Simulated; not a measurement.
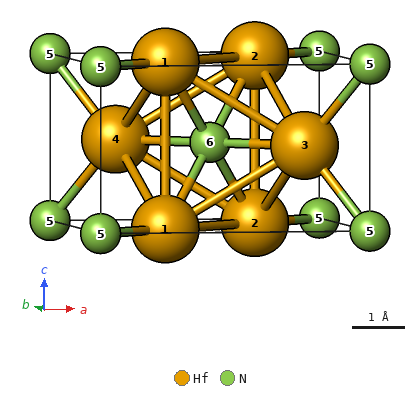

The input geometry (ball-and-stick view of the cell of the calculation, seen at an oblique angle; atoms are numbered from 1 in the order of the input). An atom can appear more than once, as a periodic image.

# Geometry relaxation, with input and output: Hf2N (part 1 of 2)

Hf2N (P4₂/mnm, 6 atoms in the cell), computed with DFT r2SCAN, scalar-relativistic, plane waves, PAW, no spin polarisation.

The structure derives from a Materials Project entry. It belongs to a series of runs on one base structure; here: relaxed at -2 GPa. Figures and captions count atoms from 1; the log counts them from 0 in places.

**Input**
```yaml
crystal:
  lattice:
    - [5.3593518502, 0.0, 0.0]
    - [0.0, 5.3593518502, 0.0]
    - [0.0, 0.0, 3.2708870158]
  atoms:
    - { symbol: Hf, position: [0.2954865863, 0.2954865863, 0.0] }
    - { symbol: Hf, position: [0.7045134137, 0.7045134137, 0.0] }
    - { symbol: Hf, position: [0.7954865863, 0.2045134137, 0.5] }
    - { symbol: Hf, position: [0.2045134137, 0.7954865863, 0.5] }
    - { symbol: "N", position: [0.0, 0.0, 0.0] }
    - { symbol: "N", position: [0.5, 0.5, 0.5] }
basis:
  ecutwfc: 500
kpoints:
  mp_grid: { grid: [8, 8, 12] }
hamiltonian:
  xc: r2scan
scf:
  occupations: { method: gaussian, width: 0.1 }
output:
  forces: true
  stress: true
  eigenvalues: true
relax:
  adjacent_minimum: "off"
  f_tol: 0.008
  max_steps: 50
  cell: { stress_tol: 0.08, p_target: -2.0 }
```

Hardware: 1 thread of Arm Neoverse V1, 24 GiB of memory available, shared host.

Launch command:
```bash
dft run input.yaml --threads 1 --pin off --max-ram 2560MiB --backend cpu --events-out ev --progress --plain --runs-dir out
```

**Log**
```
Engine: dft, aarch64-unknown-linux-gnu
Pseudopotentials: kind: paw
Pseudopotential: Hf, paw, valence charge 26, recommended cutoff 500 eV (meta_gga), Hf.paw
Pseudopotential: N, paw, valence charge 5, recommended cutoff 500 eV (meta_gga), N.paw
Functional definition: r2SCAN
  parameter k0 = 0.174
  parameter k1 = 0.065
  parameter a1 = 4.9479
  exchange = r2scan_x(k0 = k0, k1 = k1, a1 = a1)
  correlation = r2scan_c
Crystal: 6 atoms, lattice volume = 93.949 Å³
Basis set: ecut = 500 eV, 2359 PW (Γ), exchange–correlation on 160×160×96 points (64 copies of the dense FFT grid, shifted against one another)
Bands: 69, of which v1, the nominal top of the filled ones, is band 57 counted from 1 (56 counted from 0)
Symmetry: 16 space group operations
Space group: P42/mnm (ITA 136), of the structure as read, at distance tolerance 4.5e-5 Å
k-points: 105 of 768
Non-local potential: Hf, projectors of the file, l = 0: 3, l = 1: 2, l = 2: 2, l = 3: 3
Non-local potential: N, projectors of the file, l = 0: 2, l = 1: 2, l = 2: 1
PAW form: soft (Blöchl's): semilocal exchange-correlation on the pseudo side does not see the compensation charge
PAW frozen core: Hf, regenerated for the run's functional (the file was generated under x = pbe(κ = 0.804, μ = 0.2195149727645171), c = pbe(β = 0.06672455060314922))
PAW frozen core: N, regenerated for the run's functional (the file was generated under x = pbe(κ = 0.804, μ = 0.2195149727645171), c = pbe(β = 0.06672455060314922))
PAW one-centre angular grid: Hf, 974 points (default); XC on 160 Gauss nodes
PAW one-centre angular grid: N, 302 points (default); XC on 160 Gauss nodes
Initial density: superposition of atomic densities (neutral atoms: chi_scale 0, normalization atom), corrected by the library's trained network
Initial wavefunctions: pseudopotential atomic-orbital guess
Functional: x = r2scan, c = r2scan; τ floored in thin density (d = 2e-4 eV/Å³)
SCF iter   1: F=—  HF=-63709.837868 eV  |F-HF|=—  |Δ(HF+E_count)|=         —  Δρ=1.35e-2  dr2=1.52e-1  dr2_τ=3.29e-1  ethr=1.77e-3  ⟨swp⟩=4.3  Hψ=21008  notcnv=0  defer=123
preconditioner: auto → Kerker (q_TF=auto, 2.818 Å⁻¹)  [metal: Δε(μ)=0.028 eV  Ē_g=18.753 eV  σ=0.100 eV  W_gap=0.15  n_scr=38 (ndim 8)  ℏωp=39.4 eV  f_vac=0.000  D(μ)=2.50/eV (n_scr^D=10)]
SCF iter   2: F=—  HF=-63709.946185 eV  |F-HF|=—  |Δ(HF+E_count)|=   1.08e-1  Δρ=7.46e-3  dr2=5.42e-2  dr2_τ=4.08e-3  ethr=1.33e-4  ⟨swp⟩=2.0  Hψ=15111  notcnv=0  defer=534
SCF iter   3: F=—  HF=-63709.943857 eV  |F-HF|=—  |Δ(HF+E_count)|=   2.33e-3  Δρ=4.98e-3  dr2=1.70e-2  dr2_τ=1.32e-3  ethr=4.75e-5  ⟨swp⟩=2.0  Hψ=10762  notcnv=0  defer=534
SCF iter   4: F=—  HF=-63709.947124 eV  |F-HF|=—  |Δ(HF+E_count)|=   3.27e-3  Δρ=2.18e-3  dr2=3.99e-3  dr2_τ=2.01e-4  ethr=1.49e-5  ⟨swp⟩=2.0  Hψ=7353  notcnv=0  defer=534
SCF iter   5: F=—  HF=-63709.947987 eV  |F-HF|=—  |Δ(HF+E_count)|=   8.63e-4  Δρ=4.80e-4  dr2=2.07e-4  dr2_τ=3.94e-6  ethr=3.50e-6  ⟨swp⟩=2.0  Hψ=11019  notcnv=0  defer=534
SCF iter   6: F=—  HF=-63709.948062 eV  |F-HF|=—  |Δ(HF+E_count)|=   7.54e-5  Δρ=7.69e-5  dr2=8.36e-6  dr2_τ=2.85e-7  ethr=1.81e-7  ⟨swp⟩=2.0  Hψ=11027  notcnv=0  defer=534
SCF iter   7: F=—  HF=-63709.948076 eV  |F-HF|=—  |Δ(HF+E_count)|=   1.36e-5  Δρ=2.05e-5  dr2=6.61e-7  dr2_τ=1.71e-8  ethr=7.34e-9  ⟨swp⟩=2.9  Hψ=12810  notcnv=0  defer=534
SCF iter   8: F=-63709.948076 eV  HF=-63709.948076 eV  |F-HF|=2.58e-8  |Δ(HF+E_count)|=   2.50e-7  Δρ=6.68e-6  dr2=4.02e-8  dr2_τ=3.45e-9  ethr=8.77e-11  ⟨swp⟩=9.7  Hψ=32723  notcnv=0
SCF 1 converged in 8 iterations: F = -63709.948076 eV  dr2 = 4.02e-8
  greatest PAW one-centre occupation: 0.998 electrons in one spin orbital (limit 2), on the Hf atom at site 1 (counted from 0), in its partial waves of l = 3
relax step   1: F+E_penalty+E_count = -63709.94807576 eV  Δ(F+E_penalty+E_count) = +0.000e0 eV  max|allowed force component| = 2.158e-2 eV/Å  Δτ_max = 0.0000 Å  P = -3.779 GPa  Ω = 93.949 Å³  (8 SCF iters, dr2 threshold 1.00e-7 eV, accepted)
Crystal: 6 atoms, lattice volume = 92.239 Å³
Basis set: ecut = 500 eV, 2343 PW (Γ), exchange–correlation on 160×160×96 points (64 copies of the dense FFT grid, shifted against one another)
Initial density: handed on by an earlier stage of this run
Initial wavefunctions: those handed on with the density
iter 1 solved again at ethr=7.04e-7 eV; its pass at ethr=3.10e-3 eV (dr2=8.03e-4 eV) is discarded
SCF iter   1: F=—  HF=-63709.936424 eV  |F-HF|=—  |Δ(HF+E_count)|=         —  Δρ=1.12e-3  dr2=7.05e-4  dr2_τ=2.56e-2  ethr=7.04e-7  ⟨swp⟩=2.0  Hψ=30954  notcnv=0
preconditioner: auto → Kerker (q_TF=auto, 2.826 Å⁻¹)  [metal: Δε(μ)=0.016 eV  Ē_g=18.560 eV  σ=0.100 eV  W_gap=0.09  n_scr=38 (ndim 8)  ℏωp=39.8 eV  f_vac=0.000  D(μ)=2.44/eV (n_scr^D=10)]
SCF iter   2: F=—  HF=-63709.969564 eV  |F-HF|=—  |Δ(HF+E_count)|=   3.31e-2  Δρ=9.21e-4  dr2=8.15e-4  dr2_τ=4.32e-5  ethr=6.19e-7  ⟨swp⟩=2.6  Hψ=13470  notcnv=0
SCF iter   3: F=—  HF=-63709.969489 eV  |F-HF|=—  |Δ(HF+E_count)|=   7.51e-5  Δρ=3.05e-4  dr2=5.83e-5  dr2_τ=2.83e-5  ethr=6.19e-7  ⟨swp⟩=2.0  Hψ=11503  notcnv=0
SCF iter   4: F=—  HF=-63709.969528 eV  |F-HF|=—  |Δ(HF+E_count)|=   3.95e-5  Δρ=1.69e-4  dr2=2.81e-5  dr2_τ=1.99e-6  ethr=5.11e-8  ⟨swp⟩=2.0  Hψ=11550  notcnv=0
SCF iter   5: F=—  HF=-63709.969536 eV  |F-HF|=—  |Δ(HF+E_count)|=   7.26e-6  Δρ=5.50e-5  dr2=2.11e-6  dr2_τ=9.53e-8  ethr=2.47e-8  ⟨swp⟩=2.0  Hψ=11558  notcnv=0
SCF iter   6: F=—  HF=-63709.969529 eV  |F-HF|=—  |Δ(HF+E_count)|=   6.53e-6  Δρ=4.26e-5  dr2=2.05e-6  dr2_τ=1.46e-7  ethr=5.26e-10  ⟨swp⟩=6.7  Hψ=34450  notcnv=0
SCF iter   7: F=-63709.969529 eV  HF=-63709.969529 eV  |F-HF|=8.67e-8  |Δ(HF+E_count)|=   3.18e-7  Δρ=1.27e-5  dr2=1.62e-7  dr2_τ=6.21e-9  ethr=5.26e-10  ⟨swp⟩=3.0  Hψ=27290  notcnv=0
SCF 2 converged in 7 iterations: F = -63709.969529 eV  dr2 = 1.62e-7
  greatest PAW one-centre occupation: 0.998 electrons in one spin orbital (limit 2), on the Hf atom at site 3 (counted from 0), in its partial waves of l = 3
relax step   2: F+E_penalty+E_count = -63709.96952932 eV  Δ(F+E_penalty+E_count) = -2.145e-2 eV  max|allowed force component| = 1.714e-2 eV/Å  Δτ_max = 0.0012 Å  P = -0.176 GPa  Ω = 92.239 Å³  energy of the carried Pulay correction = +3.491e-4 eV  (7 SCF iters, dr2 threshold 6.00e-7 eV, rejected (line search))
Crystal: 6 atoms, lattice volume = 93.093 Å³
iter 1 solved again at ethr=3.15e-7 eV; its pass at ethr=3.10e-3 eV (dr2=3.59e-4 eV) is discarded
SCF iter   1: F=—  HF=-63709.953352 eV  |F-HF|=—  |Δ(HF+E_count)|=         —  Δρ=8.08e-4  dr2=3.03e-4  dr2_τ=1.02e-2  ethr=3.15e-7  ⟨swp⟩=2.6  Hψ=30934  notcnv=0
preconditioner: auto → Kerker (q_TF=auto, 2.822 Å⁻¹)  [metal: Δε(μ)=0.007 eV  Ē_g=18.562 eV  σ=0.100 eV  W_gap=0.04  n_scr=38 (ndim 8)  ℏωp=39.6 eV  f_vac=0.000  D(μ)=2.42/eV (n_scr^D=10)]
SCF iter   2: F=—  HF=-63709.963455 eV  |F-HF|=—  |Δ(HF+E_count)|=   1.01e-2  Δρ=5.37e-4  dr2=2.27e-4  dr2_τ=1.55e-5  ethr=2.66e-7  ⟨swp⟩=2.2  Hψ=13294  notcnv=0
SCF iter   3: F=—  HF=-63709.963442 eV  |F-HF|=—  |Δ(HF+E_count)|=   1.27e-5  Δρ=1.83e-4  dr2=1.86e-5  dr2_τ=9.23e-6  ethr=1.99e-7  ⟨swp⟩=2.0  Hψ=11502  notcnv=0
SCF iter   4: F=—  HF=-63709.963444 eV  |F-HF|=—  |Δ(HF+E_count)|=   2.10e-6  Δρ=7.32e-5  dr2=4.18e-6  dr2_τ=2.10e-7  ethr=1.63e-8  ⟨swp⟩=2.0  Hψ=11540  notcnv=0
SCF iter   5: F=—  HF=-63709.963441 eV  |F-HF|=—  |Δ(HF+E_count)|=   2.64e-6  Δρ=2.68e-5  dr2=7.47e-7  dr2_τ=2.36e-8  ethr=3.67e-9  ⟨swp⟩=2.0  Hψ=11557  notcnv=0
SCF iter   6: F=—  HF=-63709.963440 eV  |F-HF|=—  |Δ(HF+E_count)|=   1.07e-6  Δρ=1.55e-5  dr2=2.14e-7  dr2_τ=2.85e-8  ethr=6.55e-10  ⟨swp⟩=2.0  Hψ=13236  notcnv=0
SCF iter   7: F=—  HF=-63709.963441 eV  |F-HF|=—  |Δ(HF+E_count)|=   1.36e-7  Δρ=8.83e-6  dr2=7.47e-8  dr2_τ=4.60e-9  ethr=1.88e-10  ⟨swp⟩=2.0  Hψ=13232  notcnv=0
SCF iter   8: F=—  HF=-63709.963441 eV  |F-HF|=—  |Δ(HF+E_count)|=   5.52e-9  Δρ=4.48e-6  dr2=2.10e-8  dr2_τ=1.19e-9  ethr=6.55e-11  ⟨swp⟩=2.2  Hψ=11473  notcnv=0
SCF iter   9: F=—  HF=-63709.963441 eV  |F-HF|=—  |Δ(HF+E_count)|=  9.31e-10  Δρ=2.05e-6  dr2=4.74e-9  dr2_τ=2.74e-10  ethr=1.84e-11  ⟨swp⟩=2.0  Hψ=8230  notcnv=0
SCF iter  10: F=-63709.963441 eV  HF=-63709.963441 eV  |F-HF|=7.28e-11  |Δ(HF+E_count)|=  4.07e-10  Δρ=2.49e-7  dr2=5.99e-11  dr2_τ=3.46e-12  ethr=1.00e-12  ⟨swp⟩=4.3  Hψ=32874  notcnv=0
SCF 3 converged in 10 iterations: F = -63709.963441 eV  dr2 = 5.99e-11
relax step   3: F+E_penalty+E_count = -63709.96344053 eV  Δ(F+E_penalty+E_count) = -1.536e-2 eV  max|allowed force component| = 1.175e-2 eV/Å  Δτ_max = 0.0019 Å  P = -2.013 GPa  Ω = 93.093 Å³  energy of the carried Pulay correction = +1.738e-4 eV  (10 SCF iters, accepted)
Crystal: 6 atoms, lattice volume = 93.095 Å³
iter 1 solved again at ethr=4.86e-8 eV; its pass at ethr=3.10e-3 eV (dr2=5.54e-5 eV) is discarded
SCF iter   1: F=—  HF=-63709.963511 eV  |F-HF|=—  |Δ(HF+E_count)|=         —  Δρ=2.90e-4  dr2=6.31e-5  dr2_τ=3.68e-4  ethr=4.86e-8  ⟨swp⟩=3.0  Hψ=29440  notcnv=0
preconditioner: auto → Kerker (q_TF=auto, 2.822 Å⁻¹)  [metal: Δε(μ)=0.009 eV  Ē_g=18.555 eV  σ=0.100 eV  W_gap=0.05  n_scr=38 (ndim 8)  ℏωp=39.6 eV  f_vac=0.000  D(μ)=2.44/eV (n_scr^D=10)]
SCF iter   2: F=—  HF=-63709.963785 eV  |F-HF|=—  |Δ(HF+E_count)|=   2.74e-4  Δρ=1.36e-4  dr2=1.21e-5  dr2_τ=1.25e-6  ethr=4.86e-8  ⟨swp⟩=2.1  Hψ=13267  notcnv=0
SCF iter   3: F=—  HF=-63709.963783 eV  |F-HF|=—  |Δ(HF+E_count)|=   1.97e-6  Δρ=4.75e-5  dr2=2.15e-6  dr2_τ=1.20e-7  ethr=1.06e-8  ⟨swp⟩=2.0  Hψ=7580  notcnv=0
SCF iter   4: F=-63709.963783 eV  HF=-63709.963783 eV  |F-HF|=4.96e-9  |Δ(HF+E_count)|=   1.58e-7  Δρ=2.14e-5  dr2=4.19e-7  dr2_τ=1.84e-8  ethr=5.26e-10  ⟨swp⟩=6.5  Hψ=31468  notcnv=0
SCF 4 converged in 4 iterations: F = -63709.963783 eV  dr2 = 4.19e-7
relax step   4: F+E_penalty+E_count = -63709.96378251 eV  Δ(F+E_penalty+E_count) = -3.420e-4 eV  max|allowed force component| = 3.828e-3 eV/Å  Δτ_max = 0.0003 Å  P = -2.001 GPa  Ω = 93.095 Å³  energy of the carried Pulay correction = +1.734e-4 eV  (4 SCF iters, dr2 threshold 6.00e-7 eV, accepted)
Initial wavefunctions: pseudopotential atomic-orbital guess (no wavefunctions were taken with the density)
iter 1 solved again at ethr=3.17e-8 eV; its pass at ethr=3.10e-3 eV (dr2=3.62e-5 eV) is discarded
SCF iter   1: F=—  HF=-63709.963611 eV  |F-HF|=—  |Δ(HF+E_count)|=         —  Δρ=2.51e-5  dr2=4.36e-7  dr2_τ=1.15e-7  ethr=3.17e-8  ⟨swp⟩=3.1  Hψ=42307  notcnv=0
preconditioner: auto → Kerker (q_TF=auto, 2.822 Å⁻¹)  [metal: Δε(μ)=0.008 eV  Ē_g=18.555 eV  σ=0.100 eV  W_gap=0.04  n_scr=38 (ndim 8)  ℏωp=39.6 eV  f_vac=0.000  D(μ)=2.44/eV (n_scr^D=10)]
SCF iter   2: F=—  HF=-63709.963610 eV  |F-HF|=—  |Δ(HF+E_count)|=   1.28e-6  Δρ=1.66e-5  dr2=2.32e-7  dr2_τ=1.50e-8  ethr=3.83e-10  ⟨swp⟩=2.0  Hψ=12198  notcnv=0
SCF iter   3: F=—  HF=-63709.963610 eV  |F-HF|=—  |Δ(HF+E_count)|=   5.66e-8  Δρ=4.51e-6  dr2=2.19e-8  dr2_τ=2.73e-9  ethr=2.03e-10  ⟨swp⟩=2.0  Hψ=11552  notcnv=0
SCF iter   4: F=—  HF=-63709.963610 eV  |F-HF|=—  |Δ(HF+E_count)|=   1.94e-8  Δρ=2.95e-6  dr2=2.74e-9  dr2_τ=9.08e-10  ethr=1.92e-11  ⟨swp⟩=2.0  Hψ=13237  notcnv=0
SCF iter   5: F=—  HF=-63709.963610 eV  |F-HF|=—  |Δ(HF+E_count)|=   1.85e-9  Δρ=7.59e-7  dr2=2.62e-10  dr2_τ=7.54e-11  ethr=2.40e-12  ⟨swp⟩=2.0  Hψ=12258  notcnv=0
SCF iter   6: F=-63709.963610 eV  HF=-63709.963610 eV  |F-HF|=2.91e-11  |Δ(HF+E_count)|=  1.89e-10  Δρ=2.12e-7  dr2=2.92e-11  dr2_τ=2.52e-12  ethr=1.00e-12  ⟨swp⟩=4.0  Hψ=25636  notcnv=0
SCF 5 converged in 6 iterations: F = -63709.963610 eV  dr2 = 2.92e-11
relax step   5: F+E_penalty+E_count = -63709.96360970 eV  Δ(F+E_penalty+E_count) = +1.728e-4 eV  max|allowed force component| = 3.934e-3 eV/Å  Δτ_max = 0.0000 Å  P = -2.000 GPa  Ω = 93.095 Å³  stress off target by 3.04e-2 GPa  SCF on the basis re-selected at this cell (its energy is not comparable with the rows above)  (6 SCF iters)
```

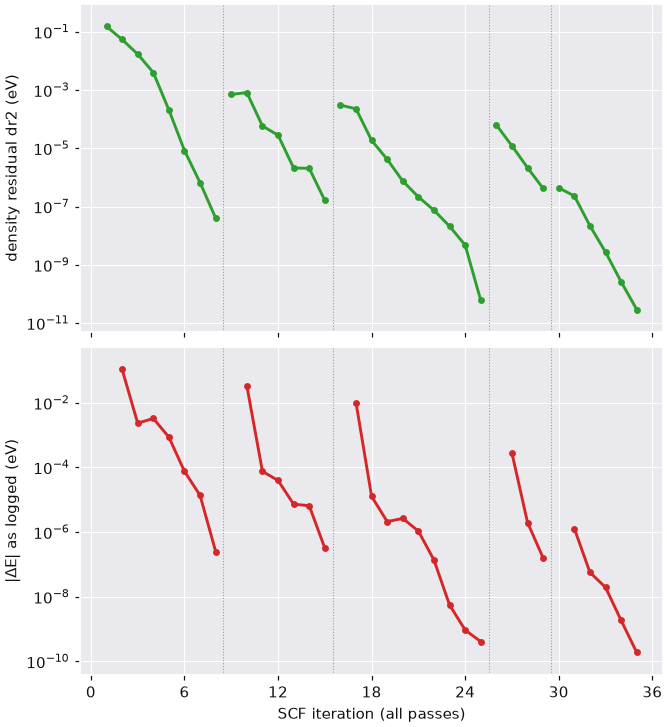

Convergence of the self-consistent field: density residual dr2 and size of the energy change against the SCF iteration. The dotted lines part the SCF passes of the relaxation: geometry steps, rejected trials and re-solves on a re-selected basis. The 5 passes take 4 to 10 iterations each, 35 in all.

Cost: the run behind this (6 atoms in its input) took 9.2 min on one thread of Arm Neoverse V1. The machine was shared, so the time is rough. The program was a development build.
